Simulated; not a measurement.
# Ca₂Ge: n-type power factor against doping

Ca₂Ge in the cubic space group Fm3̄m, with a = 7.010 Å, at 300 K. The bands were computed in Quantum ESPRESSO with LDA on 14 × 14 × 14 k-points. The curves assume rigid bands and one relaxation time τ for all carriers. The cell was relaxed with the same functional.

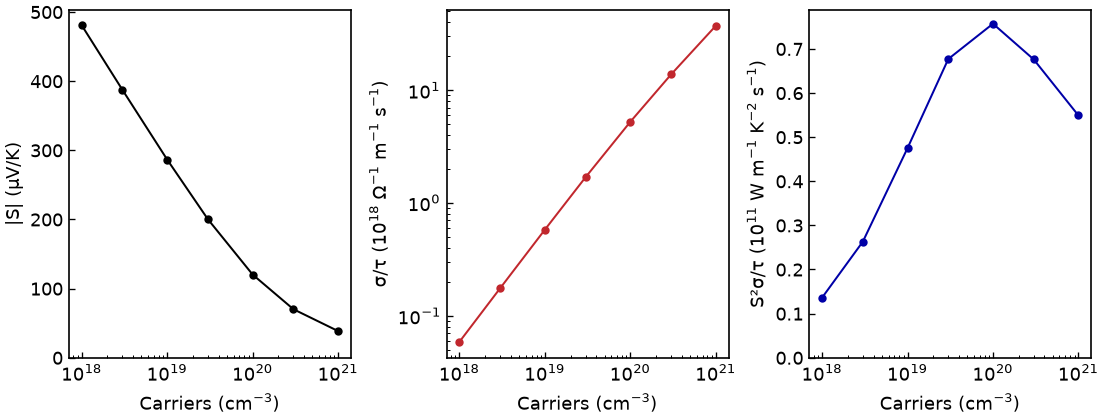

|S| falls with doping while the conductivity rises, so their combination S²σ has a best doping. Of the dopings shown, 10²⁰ cm⁻³ gives the largest S²σ/τ, 7.57 × 10¹⁰ W m⁻¹ K⁻² s⁻¹, with |S| = 120 µV/K. To turn this into a power factor one needs τ, which these bands don't give: with τ = 10 fs it would be 7.6 µW cm⁻¹ K⁻². Whether the crystal can be doped that far is another question. Spin–orbit coupling is left out. The structure is taken as given: this run doesn't tell whether it is the form that the compound takes at room conditions.

Wall times in the study that this comes from, which may hold more runs than are used here (Quantum ESPRESSO's pw.x, LDA, Ca2Ge, 3 atoms, cutoff 78 Ry), all on 4 MPI ranks of Arm Neoverse V2, shared host:

| run | k-mesh | dense mesh | runs | wall time |
| --- | --- | --- | --- | --- |
| SCF | 4×4×4 | – | 1 | 5.9 s |
| cell relaxation | 8×8×8 | – | 1 | 2.4 min |
| SCF | 8×8×8 | – | 1 | 30 s |
| states at fixed density | 14×14×14 | 14×14×14 | 1 | 77 s |
| bands at fixed density | – | – | 2 | 40 s to 2.2 min each |

Each time is that of one step. Some steps read the files of earlier runs, which need not all be listed here.

[This study's Quantum ESPRESSO runs used version 7.5.]
